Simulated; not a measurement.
**Al₂O₃: energy over the lattice constants a and c**

Aim: map the energy of Al₂O₃ (R3m, No. 160; 5 atoms in the cell) over two coordinates, and find its wells, ridges and stiffness.

Program: an electronic-structure code. Level of theory: DFT PBE, scalar-relativistic, plane waves, PAW. These are calculated values, not measurements.

16 further runs of the same task are left out: 16 set aside as unsound or not needed.

### 1 Starting point

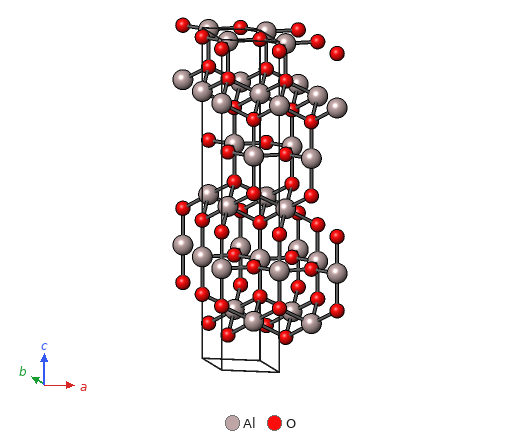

Start, viewed slightly off an axis; aluminium light grey, oxygen red. 2×2×1 cells are drawn. The cell drawn here is the conventional one.

Coordinates:

```
CELL_PARAMETERS angstrom
1.50084 0.86651 5.76671
-1.50084 0.86651 5.76671
0.00000 -1.73302 5.76671
ATOMIC_POSITIONS crystal
Al 0.80706 0.80706 0.80706
Al 0.30674 0.30674 0.30674
O 0.97183 0.97183 0.97183
O 0.41788 0.41788 0.41788
O 0.19349 0.19349 0.19349
```

The structure comes from the Materials Project (structure only).

### 2 Probe: one point at the start

input.yaml

```yaml
crystal:
  lattice:
    - [1.500843248, 0.8665122532, 5.76671378]
    - [-1.500843248, 0.8665122532, 5.76671378]
    - [0.0, -1.7330245065, 5.76671378]
  atoms:
    - { symbol: Al, position: [0.80706128, 0.80706128, 0.80706128] }
    - { symbol: Al, position: [0.30673961, 0.30673961, 0.30673961] }
    - { symbol: O, position: [0.97182741, 0.97182741, 0.97182741] }
    - { symbol: O, position: [0.41787587, 0.41787587, 0.41787587] }
    - { symbol: O, position: [0.19349481, 0.19349481, 0.19349481] }
basis:
  ecutwfc: 520.0
kpoints:
  mp_grid: { grid: [9, 9, 9] }
hamiltonian:
  xc: pbe
  pseudopotentials: { kind: paw, paw: { folder: soft_1 } }
scf:
  occupations: { method: gaussian, width: 0.1 }
output:
  forces: true
  stress: true
  eigenvalues: true
```

Command:

```
$ dft run input.yaml --threads 1 --pin off --max-ram 2048MiB --backend cpu --events-out ev --progress --plain --runs-dir out
```

Log (excerpt; [...] marks lines left out):

```text
[...]
SCF converged after 7 iterations
Free energy (F): -2784.346841 eV
[...]
E sigma→0 (E₀):  -2784.346841 eV
Fermi energy:    9.964634 eV
[...]
--- Forces (eV/Å), atoms counted from 1 ---
  atom   1  Al    -0.00000000     0.00000000    -0.02184706
  atom   2  Al     0.00000000    -0.00000000     0.00237817
  atom   3  O     -0.00000000     0.00000000    -0.00908521
  atom   4  O     -0.00000000     0.00000000    -0.04759555
  atom   5  O      0.00000000    -0.00000000     0.07617368
[...]
--- Stress (GPa, compression-positive) ---
        7.994490       0.000000       0.000000
        0.000000       7.994490       0.000000
        0.000000       0.000000       6.824539
  P = ⅓ Tr σ = 7.6045 GPa (76.045 kbar)
--- Band table (eV; the first three rows and the last of 85) ---
  k-point 0: bands = ["-12.0133", "-10.2550", "-9.1078", "2.7903", "3.3557", "3.9229", "3.9229", "5.9101", "5.9101", "6.8025", "6.8025", "7.8123", "12.1169", "15.5459", "15.6984", "20.3788"]
[...]
```

It took 7 s on 1 thread of Intel Xeon Platinum 8259CL at 2.50GHz (Skylake/Cascade Lake), shared host; peak memory 0.43 GiB.

From the probe: pressure 7.6 GPa, largest force 0.08 eV/Å, gap on this mesh 4.30 eV.

### 3 Full relaxation

input.yaml, as its differences from that of step 2:

```diff
@@ -19,3 +19,3 @@
 scf:
-  occupations: { method: gaussian, width: 0.1 }
+  occupations: { method: gaussian, width: 0.02 }
 output:
@@ -24 +24,6 @@
   eigenvalues: true
+relax:
+  adjacent_minimum: "off"
+  f_tol: 0.005
+  max_steps: 80
+  cell: { stress_tol: 0.05 }
```

Command:

```
$ dft run input.yaml --threads 1 --pin off --max-ram 2048MiB --backend cpu --events-out ev --progress --plain --runs-dir out
```

Log:

```text
Warning: RAYON_NUM_THREADS=1 ignored (pool sized by the plan → 1); use --threads N
basis.fft_grid_basis auto: the FFT boxes are laid along the combinations [[1, 0, -1], [0, 1, -1], [0, 0, 1]] of the cell's own vectors, 3.002, 3.002 and 6.021 Å long. The dense box has 24×24×45 points. Along the cell's own vectors, as sized, it would have 45×45×45, 3.52 times as many. Of the 6 symmetry operations that the crystal satisfies within crystal.symmetry.tolerance (time reversal apart; of a slab, those that keep its plane) the dense box along the cell's own vectors carries 6, and the one as laid loses 4 of those. basis.fft_grid_basis: typed keeps the cell's own vectors: state it where this run's energies or levels are differenced outside the engine with another run's, or held beside a run that keeps those vectors.
Engine: dft, x86_64-unknown-linux-gnu
Pseudopotentials: kind: paw
Pseudopotential: Al, paw, valence charge 3, recommended cutoff 420 eV (normal), <dir>
Pseudopotential: O, paw, valence charge 6, recommended cutoff 420 eV (normal), <dir>
Functional definition: PBE
  parameter kappa = 0.804
  parameter beta = 0.06672455060314922
  exchange = pbe_x(kappa = kappa, mu = beta*pi^2/3)
  correlation = pbe_c(beta = beta)
Crystal: 5 atoms, lattice volume = 44.998 Å³
Basis set: ecut = 520 eV, 1233 PW (Γ), FFT grids on a1−a3, a2−a3, a3, exchange–correlation on 48×48×90 points (8 copies of the dense FFT grid, shifted against one another)
Bands: 17, of which v1, the nominal top of the filled ones, is band 12 counted from 1 (11 counted from 0)
Symmetry: 6 space group operations
Space group: R3m (ITA 160), of the structure as read, at distance tolerance 3.6e-5 Å
k-points: 85 of 729 (time reversal used)
Non-local potential: Al, projectors of the file, l = 0: 2, l = 1: 2, l = 2: 1
Non-local potential: O, projectors of the file, l = 0: 2, l = 1: 2, l = 2: 1
PAW form: soft (Blöchl's): semilocal exchange-correlation on the pseudo side does not see the compensation charge
PAW one-centre angular grid: Al, 110 points (default); XC on 64 Gauss nodes
PAW one-centre angular grid: O, 110 points (default); XC on 64 Gauss nodes
Initial density: superposition of atomic densities (chi_scale 0.1, normalization cell, long waves kept (reshape's long-wave potential 0.01 eV rms))
Initial wavefunctions: pseudopotential atomic-orbital guess
Functional: x = pbe(κ = 0.804, μ = 0.2195149727645171), c = pbe(β = 0.06672455060314922)
SCF iter   1: F=—  HF=-2786.573677 eV  |F-HF|=—  |Δ(HF+E_count)|=         —  Δρ=1.37e-1  dr2=8.08e0  ethr=3.10e-3  ⟨swp⟩=6.1  Hψ=8267  notcnv=0
preconditioner: auto → none  [insulator: Δε(μ)=5.785 eV  Ē_g=17.864 eV  σ=0.020 eV  W_gap=1.00  n_scr=10 (ndim 8)  ℏωp=27.1 eV  f_vac=0.000  D(μ)=0.00/eV (n_scr^D=0)  ε∞_Penn≈3.3]
SCF iter   2: F=—  HF=-2784.383689 eV  |F-HF|=—  |Δ(HF+E_count)|=    2.19e0  Δρ=3.50e-2  dr2=3.52e-1  ethr=3.10e-3  ⟨swp⟩=2.9  Hψ=3661  notcnv=0  defer=85
SCF iter   3: F=—  HF=-2784.344042 eV  |F-HF|=—  |Δ(HF+E_count)|=   3.96e-2  Δρ=1.40e-2  dr2=5.24e-2  ethr=1.47e-3  ⟨swp⟩=2.0  Hψ=1700  notcnv=0  defer=85
SCF iter   4: F=—  HF=-2784.346781 eV  |F-HF|=—  |Δ(HF+E_count)|=   2.74e-3  Δρ=1.17e-3  dr2=3.93e-4  ethr=2.18e-4  ⟨swp⟩=3.0  Hψ=2725  notcnv=0  defer=85
SCF iter   5: F=—  HF=-2784.346772 eV  |F-HF|=—  |Δ(HF+E_count)|=   9.22e-6  Δρ=3.40e-4  dr2=1.98e-5  ethr=1.64e-6  ⟨swp⟩=2.0  Hψ=2126  notcnv=0  defer=85
SCF iter   6: F=—  HF=-2784.346841 eV  |F-HF|=—  |Δ(HF+E_count)|=   6.98e-5  Δρ=7.13e-5  dr2=1.61e-6  ethr=8.25e-8  ⟨swp⟩=2.0  Hψ=2194  notcnv=0  defer=85
SCF iter   7: F=-2784.346841 eV  HF=-2784.346841 eV  |F-HF|=3.94e-8  |Δ(HF+E_count)|=   2.95e-7  Δρ=1.61e-5  dr2=7.31e-8  ethr=4.17e-10  ⟨swp⟩=8.2  Hψ=8362  notcnv=0
SCF 1 converged in 7 iterations: F = -2784.346841 eV  dr2 = 7.31e-8
relax step   1: F+E_penalty+E_count = -2784.34684096 eV  Δ(F+E_penalty+E_count) = +0.000e0 eV  max|allowed force component| = 7.617e-2 eV/Å  Δτ_max = 0.0000 Å  P = +7.605 GPa  Ω = 44.998 Å³  (7 SCF iters, dr2 threshold 1.00e-7 eV, accepted)
Crystal: 5 atoms, lattice volume = 45.669 Å³
Basis set: ecut = 520 eV, 1245 PW (Γ), FFT grids on a1−a3, a2−a3, a3, exchange–correlation on 48×48×90 points (8 copies of the dense FFT grid, shifted against one another)
Initial density: handed on by an earlier stage of this run
Initial wavefunctions: those handed on with the density
iter 1 solved again at ethr=2.01e-5 eV; its pass at ethr=3.10e-3 eV (dr2=4.82e-3 eV) is discarded
SCF iter   1: F=—  HF=-2784.372275 eV  |F-HF|=—  |Δ(HF+E_count)|=         —  Δρ=3.40e-3  dr2=4.48e-3  ethr=2.01e-5  ⟨swp⟩=1.0  Hψ=7617  notcnv=0
preconditioner: auto → none  [insulator: Δε(μ)=4.154 eV  Ē_g=16.606 eV  σ=0.020 eV  W_gap=1.00  n_scr=10 (ndim 8)  ℏωp=26.9 eV  f_vac=0.000  D(μ)=0.00/eV (n_scr^D=0)  ε∞_Penn≈3.6]
SCF iter   2: F=—  HF=-2784.370994 eV  |F-HF|=—  |Δ(HF+E_count)|=   1.28e-3  Δρ=6.07e-4  dr2=1.73e-4  ethr=1.87e-5  ⟨swp⟩=2.1  Hψ=2625  notcnv=0
SCF iter   3: F=—  HF=-2784.371007 eV  |F-HF|=—  |Δ(HF+E_count)|=   1.38e-5  Δρ=2.30e-4  dr2=1.86e-5  ethr=7.22e-7  ⟨swp⟩=2.0  Hψ=2375  notcnv=0
iter 4 did not close the SCF: its close was put off for the readings that it lacked (scf_convergence_deferred on its scf_iter line)
SCF iter   4: F=-2784.371007 eV  HF=-2784.371008 eV  |F-HF|=5.54e-8  |Δ(HF+E_count)|=   1.06e-8  Δρ=2.63e-5  dr2=2.41e-7  ethr=7.75e-8  ⟨swp⟩=2.9  Hψ=2616  notcnv=0
iter 5 did not close the SCF: its close was put off for the readings that it lacked (scf_convergence_deferred on its scf_iter line)
SCF iter   5: F=-2784.371008 eV  HF=-2784.371008 eV  |F-HF|=7.10e-9  |Δ(HF+E_count)|=   2.53e-8  Δρ=7.12e-6  dr2=1.30e-8  ethr=1.00e-9  ⟨swp⟩=2.0  Hψ=2184  notcnv=0
SCF iter   6: F=-2784.371008 eV  HF=-2784.371008 eV  |F-HF|=4.14e-10  |Δ(HF+E_count)|=   1.05e-8  Δρ=1.45e-6  dr2=6.03e-10  ethr=5.43e-11  ⟨swp⟩=1.7  Hψ=4584  notcnv=0
SCF 2 converged in 6 iterations: F = -2784.371008 eV  dr2 = 6.03e-10
relax step   2: F+E_penalty+E_count = -2784.37100754 eV  Δ(F+E_penalty+E_count) = -2.417e-2 eV  max|allowed force component| = 2.325e-2 eV/Å  Δτ_max = 0.0010 Å  P = +4.138 GPa  Ω = 45.669 Å³  energy of the carried Pulay correction = -7.392e-5 eV  (6 SCF iters, dr2 threshold 5.00e-7 eV, accepted)
Crystal: 5 atoms, lattice volume = 46.491 Å³
iter 1 solved again at ethr=2.77e-5 eV; its pass at ethr=3.10e-3 eV (dr2=6.64e-3 eV) is discarded
SCF iter   1: F=—  HF=-2784.383730 eV  |F-HF|=—  |Δ(HF+E_count)|=         —  Δρ=4.07e-3  dr2=6.55e-3  ethr=2.77e-5  ⟨swp⟩=1.0  Hψ=8379  notcnv=0
preconditioner: auto → none  [insulator: Δε(μ)=3.989 eV  Ē_g=16.405 eV  σ=0.020 eV  W_gap=1.00  n_scr=10 (ndim 8)  ℏωp=26.7 eV  f_vac=0.000  D(μ)=0.00/eV (n_scr^D=0)  ε∞_Penn≈3.6]
SCF iter   2: F=—  HF=-2784.381896 eV  |F-HF|=—  |Δ(HF+E_count)|=   1.83e-3  Δρ=7.12e-4  dr2=2.47e-4  ethr=2.73e-5  ⟨swp⟩=2.0  Hψ=2625  notcnv=0
SCF iter   3: F=—  HF=-2784.381895 eV  |F-HF|=—  |Δ(HF+E_count)|=   1.09e-6  Δρ=2.72e-4  dr2=2.62e-5  ethr=1.03e-6  ⟨swp⟩=2.0  Hψ=2394  notcnv=0
iter 4 did not close the SCF: its close was put off for the readings that it lacked (scf_convergence_deferred on its scf_iter line)
SCF iter   4: F=-2784.381896 eV  HF=-2784.381896 eV  |F-HF|=6.26e-8  |Δ(HF+E_count)|=   5.18e-7  Δρ=2.91e-5  dr2=3.40e-7  ethr=1.09e-7  ⟨swp⟩=3.0  Hψ=2714  notcnv=0
iter 5 did not close the SCF: its close was put off for the readings that it lacked (scf_convergence_deferred on its scf_iter line)
SCF iter   5: F=-2784.381896 eV  HF=-2784.381896 eV  |F-HF|=1.25e-8  |Δ(HF+E_count)|=   4.31e-8  Δρ=8.19e-6  dr2=1.70e-8  ethr=1.42e-9  ⟨swp⟩=2.0  Hψ=2181  notcnv=0
SCF iter   6: F=-2784.381896 eV  HF=-2784.381896 eV  |F-HF|=1.29e-10  |Δ(HF+E_count)|=   1.70e-8  Δρ=2.08e-6  dr2=1.26e-9  ethr=7.10e-11  ⟨swp⟩=1.2  Hψ=4258  notcnv=0
SCF 3 converged in 6 iterations: F = -2784.381896 eV  dr2 = 1.26e-9
relax step   3: F+E_penalty+E_count = -2784.38189564 eV  Δ(F+E_penalty+E_count) = -1.089e-2 eV  max|allowed force component| = 2.594e-2 eV/Å  Δτ_max = 0.0020 Å  P = +0.189 GPa  Ω = 46.491 Å³  energy of the carried Pulay correction = -1.629e-4 eV  (6 SCF iters, dr2 threshold 5.00e-7 eV, accepted)
Crystal: 5 atoms, lattice volume = 46.530 Å³
iter 1 solved again at ethr=1.11e-7 eV; its pass at ethr=3.10e-3 eV (dr2=2.65e-5 eV) is discarded
SCF iter   1: F=—  HF=-2784.381894 eV  |F-HF|=—  |Δ(HF+E_count)|=         —  Δρ=2.34e-4  dr2=2.59e-5  ethr=1.11e-7  ⟨swp⟩=1.0  Hψ=7184  notcnv=0
preconditioner: auto → none  [insulator: Δε(μ)=4.012 eV  Ē_g=16.416 eV  σ=0.020 eV  W_gap=1.00  n_scr=10 (ndim 8)  ℏωp=26.7 eV  f_vac=0.000  D(μ)=0.00/eV (n_scr^D=0)  ε∞_Penn≈3.6]
SCF iter   2: F=—  HF=-2784.381934 eV  |F-HF|=—  |Δ(HF+E_count)|=   4.02e-5  Δρ=4.96e-5  dr2=6.65e-7  ethr=1.08e-7  ⟨swp⟩=2.0  Hψ=2166  notcnv=0
iter 3 did not close the SCF: its close was put off for the readings that it lacked (scf_convergence_deferred on its scf_iter line)
SCF iter   3: F=-2784.381934 eV  HF=-2784.381934 eV  |F-HF|=1.11e-8  |Δ(HF+E_count)|=   3.93e-8  Δρ=2.01e-5  dr2=9.15e-8  ethr=2.77e-9  ⟨swp⟩=2.0  Hψ=2350  notcnv=0
iter 4 did not close the SCF: its close was put off for the readings that it lacked (scf_convergence_deferred on its scf_iter line)
SCF iter   4: F=-2784.381934 eV  HF=-2784.381934 eV  |F-HF|=1.20e-9  |Δ(HF+E_count)|=   1.95e-8  Δρ=2.99e-6  dr2=2.56e-9  ethr=3.81e-10  ⟨swp⟩=2.4  Hψ=2495  notcnv=0
iter 5 did not close the SCF: its close was put off for the readings that it lacked (scf_convergence_deferred on its scf_iter line)
SCF iter   5: F=-2784.381934 eV  HF=-2784.381934 eV  |F-HF|=1.77e-11  |Δ(HF+E_count)|=  8.96e-11  Δρ=5.28e-7  dr2=7.63e-11  ethr=1.07e-11  ⟨swp⟩=2.0  Hψ=2212  notcnv=0
SCF iter   6: F=-2784.381934 eV  HF=-2784.381934 eV  |F-HF|=2.27e-12  |Δ(HF+E_count)|=  4.55e-11  Δρ=1.70e-7  dr2=7.68e-12  ethr=1.00e-12  ⟨swp⟩=1.0  Hψ=3997  notcnv=0
SCF 4 converged in 6 iterations: F = -2784.381934 eV  dr2 = 7.68e-12
relax step   4: F+E_penalty+E_count = -2784.38193425 eV  Δ(F+E_penalty+E_count) = -3.861e-5 eV  max|allowed force component| = 4.762e-3 eV/Å  Δτ_max = 0.0009 Å  P = +0.001 GPa  Ω = 46.530 Å³  energy of the carried Pulay correction = -1.671e-4 eV  (6 SCF iters, dr2 threshold 1.17e-7 eV, accepted)
Basis set: ecut = 520 eV, 1245 PW (Γ), FFT grids on a1−a3, a2−a3, a3, exchange–correlation on 48×48×96 points (8 copies of the dense FFT grid, shifted against one another)
Initial wavefunctions: pseudopotential atomic-orbital guess (no wavefunctions were taken with the density)
iter 1 solved again at ethr=1.52e-8 eV; its pass at ethr=3.10e-3 eV (dr2=3.64e-6 eV) is discarded
SCF iter   1: F=—  HF=-2784.382059 eV  |F-HF|=—  |Δ(HF+E_count)|=         —  Δρ=5.57e-5  dr2=7.35e-8  ethr=1.52e-8  ⟨swp⟩=3.0  Hψ=12615  notcnv=0
preconditioner: auto → none  [insulator: Δε(μ)=4.014 eV  Ē_g=16.417 eV  σ=0.020 eV  W_gap=1.00  n_scr=10 (ndim 8)  ℏωp=26.7 eV  f_vac=0.000  D(μ)=0.00/eV (n_scr^D=0)  ε∞_Penn≈3.6]
SCF iter   2: F=—  HF=-2784.382069 eV  |F-HF|=—  |Δ(HF+E_count)|=   9.58e-6  Δρ=2.77e-5  dr2=2.00e-8  ethr=3.06e-10  ⟨swp⟩=2.0  Hψ=2465  notcnv=0
SCF iter   3: F=—  HF=-2784.382071 eV  |F-HF|=—  |Δ(HF+E_count)|=   2.29e-6  Δρ=6.34e-6  dr2=1.98e-9  ethr=8.32e-11  ⟨swp⟩=2.0  Hψ=2203  notcnv=0
SCF iter   4: F=—  HF=-2784.382071 eV  |F-HF|=—  |Δ(HF+E_count)|=   1.15e-7  Δρ=7.10e-7  dr2=1.56e-10  ethr=8.27e-12  ⟨swp⟩=2.2  Hψ=2301  notcnv=0
iter 5 did not close the SCF: its close was put off for the readings that it lacked (scf_convergence_deferred on its scf_iter line)
SCF iter   5: F=-2784.382071 eV  HF=-2784.382071 eV  |F-HF|=6.37e-12  |Δ(HF+E_count)|=  1.29e-10  Δρ=2.41e-7  dr2=1.55e-11  ethr=1.00e-12  ⟨swp⟩=2.0  Hψ=2034  notcnv=0
SCF iter   6: F=-2784.382071 eV  HF=-2784.382071 eV  |F-HF|=0.00e0  |Δ(HF+E_count)|=  1.14e-11  Δρ=7.59e-8  dr2=1.47e-12  ethr=1.00e-12  ⟨swp⟩=2.4  Hψ=4298  notcnv=0
SCF 5 converged in 6 iterations: F = -2784.382071 eV  dr2 = 1.47e-12
relax step   5: F+E_penalty+E_count = -2784.38207099 eV  Δ(F+E_penalty+E_count) = -1.367e-4 eV  max|allowed force component| = 4.769e-3 eV/Å  Δτ_max = 0.0000 Å  P = -0.005 GPa  Ω = 46.530 Å³  stress off target by 4.97e-2 GPa  SCF on the basis re-selected at this cell (its energy is not comparable with the rows above)  (6 SCF iters)
basis re-selected at this cell: Δ(F+E_penalty+E_count) = -1.367e-4 eV, ΔP = -0.006 GPa vs the last step (what re-selecting the basis moved, of the pressure what is left beyond the Pulay correction that the steps carried, after the strain that the cell walked since its last selection, with what the two solves' SCF thresholds leave and, on support functions, any second-order correction that the steps lacked; it is no measure of the basis error at this ecutwfc). The dense FFT grid was sized anew with the basis: this SCF ran on 24×24×48 points, the steps before it on 24×24×45, so part of this shift can come from that change (see relax.cell in the input reference). This SCF's stress stands 4.97e-2 GPa from its target on what of the cell is left free (relax.cell.stress_tol is 5.00e-2 GPa) and its largest allowed force component is 4.77e-3 eV/Å (relax.f_tol is 5.00e-3 eV/Å): within both
SCF converged after 6 iterations
Free energy (F): -2784.382071 eV
Harris-Foulkes:  -2784.382071 eV  (|F-HF|=0.00e0)
Internal energy: -2784.382071 eV  (E = F + TS)
E sigma→0 (E₀):  -2784.382071 eV
Fermi energy:    9.389380 eV
--- Per-component energies (eV) ---
  E_band       = 11.791547
  E_kinetic    = 565.820066
  E_local      = -1041.311775  (includes V_loc(G=0)·N_el)
  E_nonlocal   = 175.732984
  E_hartree    = 394.473418
  E_xc         = -294.530178
  E_vxc        = -338.368972  (∫ρ·V_xc dr)
  E_paw        = -1428.603728  (= ΣΔE_a)
  E_vpaw       = -139.028226  (= ΣTr[D̂ρ^β])
  E_aug_tail   = 0.000622  (compensation charges beyond the density's cutoff)
  E_ewald      = -1155.963480
  E_smearing   = -0.000000  (= −TS)
  E_closure    = 0.000000  (closes the sum)
  Σ components = -2784.382071   (vs F -2784.382071, Δ=0.00e0)
--- Forces (eV/Å), atoms counted from 1 ---
  atom   1  Al     0.00000000    -0.00000000     0.00136401
  atom   2  Al     0.00000000    -0.00000000     0.00476972
  atom   3  O      0.00000000     0.00000000    -0.00155426
  atom   4  O      0.00000000     0.00000000    -0.00027454
  atom   5  O      0.00000000     0.00000000    -0.00429923
  max |Σ_I F_I| component: 5.70e-6 eV/Å
--- Stress (GPa, compression-positive) ---
        0.017676       0.000000       0.000000
        0.000000       0.017676       0.000000
        0.000000       0.000000      -0.049666
  P = ⅓ Tr σ = -0.0048 GPa (-0.048 kbar)
--- Band table (eV; the first three rows and the last of 85) ---
  k-point 0: bands = ["-12.2102", "-10.5113", "-9.3931", "2.4897", "3.0580", "3.5786", "3.5786", "5.5830", "5.5830", "6.4228", "6.4228", "7.3823", "11.3965", "14.8708", "15.0443", "19.6903", "19.6903"]
  k-point 1: bands = ["-12.0918", "-10.4436", "-9.3471", "2.1633", "2.9690", "3.5029", "3.5975", "5.3437", "5.4379", "5.9951", "6.4336", "7.2244", "12.0864", "15.1241", "15.4592", "19.1893", "19.9629"]
  k-point 2: bands = ["-11.7694", "-10.2583", "-9.2483", "1.4487", "2.6262", "3.3209", "3.4575", "4.6419", "5.1219", "5.6825", "6.4178", "6.8554", "13.3609", "15.3760", "16.3809", "18.4921", "19.3326"]
  k-point 84: bands = ["-11.8934", "-10.9522", "-8.9940", "1.6858", "3.0312", "3.4847", "4.7206", "4.9139", "5.5280", "5.9916", "6.3584", "6.6429", "13.1681", "13.9422", "15.4513", "19.2274", "19.9836"]
--- Relaxed structure (4 steps of the walk, 4 accepted, 1 SCFs on fresh bases) ---
  F+E_penalty+E_count = -2784.38207099 eV   max|allowed force component| = 4.769e-3 eV/Å   (the final SCF, on the basis selected at the relaxed cell)
  cell:  # Å, volume = 46.5301 Å³
    - [1.5172123562546669, 0.8759629622845935, 5.83513004348823]
    - [-1.5172123562546669, 0.8759629622845935, 5.83513004348823]
    - [-1.3989859734028007e-18, -1.7519259246197798, 5.8351300434806355]
  atoms:
    - { symbol: Al, position: [0.8070294660025438, 0.8070294660025438, 0.8070294660025437] }
    - { symbol: Al, position: [0.30677498844107554, 0.30677498844107554, 0.3067749884410755] }
    - { symbol: O, position: [0.971832839994529, 0.971832839994529, 0.9718328399945287] }
    - { symbol: O, position: [0.41788355047698417, 0.41788355047698417, 0.41788355047698406] }
    - { symbol: O, position: [0.19347813508486786, 0.19347813508486786, 0.19347813508486783] }
```

It took 38 s on 1 thread of Intel Xeon Platinum 8259CL at 2.50GHz (Skylake/Cascade Lake), shared host; peak memory 0.46 GiB.

The steps of the relaxation:

| step | E - E(step 1) (eV/cell) | largest force component (eV/Å) | pressure (GPa) | volume (Å³) |
| --- | --- | --- | --- | --- |
| 1 | 0.0000 | 0.0762 | 7.60 | 45.00 |
| 2 | -0.0242 | 0.0232 | 4.14 | 45.67 |
| 3 | -0.0351 | 0.0259 | 0.19 | 46.49 |
| 4 | -0.0351 | 0.0048 | 0.00 | 46.53 |
| 5 | -0.0352 | 0.0048 | 0.00 | 46.53 |

Step 1 is the start. Step 5 repeats the geometry before it on a plane-wave basis chosen anew for that cell, so its energy need not be comparable with the rows above.

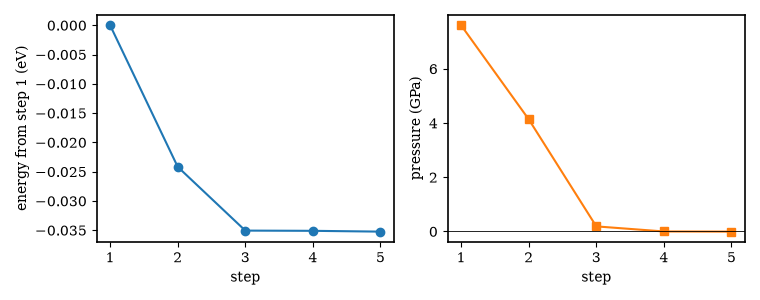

Energy and pressure along the relaxation.

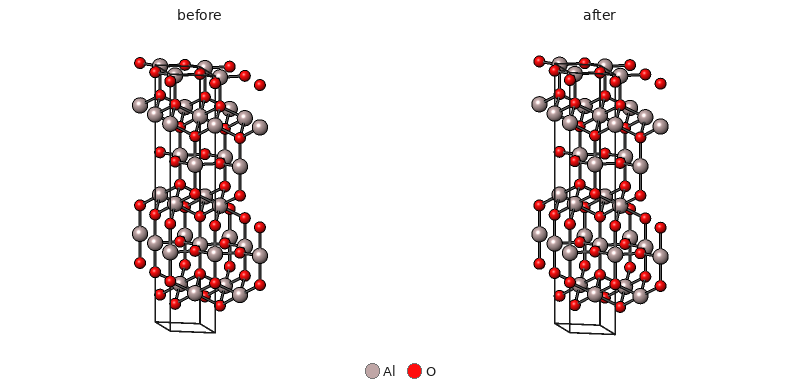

The structure before (left) and after (right) the relaxation, drawn at the same scale.

Lengths and angles in the start's conventional setting:

|  | before | after | change |
| --- | --- | --- | --- |
| a (Å) | 3.002 | 3.034 | +1.1 % |
| b (Å) | 3.002 | 3.034 | +1.1 % |
| c (Å) | 17.300 | 17.505 | +1.2 % |
| volume (Å³/atom) | 9.00 | 9.31 | +3.4 % |
| shortest distance (Å) | 1.733 | 1.752 | +1.1 % |
| space group (0.01 Å) | R3m | R3m | same |

The run keeps the 6 symmetry operations of the start, so it could not have lowered the symmetry.

(Continued in part 2 of 3.)
